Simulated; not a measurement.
# Magnetic order of HgCr₂S₄ against temperature

HgCr₂S₄, cubic, space group Fd3̄m (No. 227), a = 10.300 Å. Exchange couplings were computed with PBE+U (a plane-wave cutoff of 420 eV and 6 × 6 × 6 k-points), with U = 3.5 eV on Cr d, in the ferromagnetic state. A classical Heisenberg model with these couplings (pairs out to 7.3 Å, 864 spins in a periodic cell) was then sampled by Monte Carlo. The order parameter is 1 when all spins follow the pattern of the state that the couplings come from.

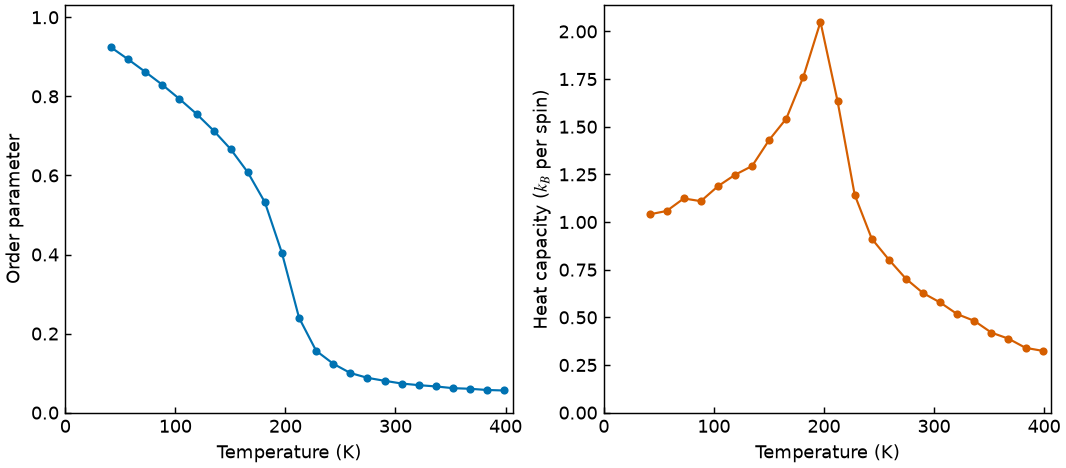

The heat capacity is highest at 197 K, and the order parameter falls through one half at 185 K. Mean-field theory with the same couplings gives 347 K, 76 % more: it leaves out fluctuations, and the small cell moves the peak down by a few per cent too. The real crystal takes a spiral order below about 22 K (arXiv:0707.3776); these couplings favour a collinear order instead. The cell is a computed one from the Materials Project, not a measured one.

The run (SCF, exchange couplings and bands, from a saved state, PBE+U, spin-polarised, Cr2HgS4, 14 atoms, k-mesh 6×6×6, cutoff 420 eV) took 22 min on 4 threads of Arm Neoverse V1, shared host. The earlier runs whose files it reads are not counted.
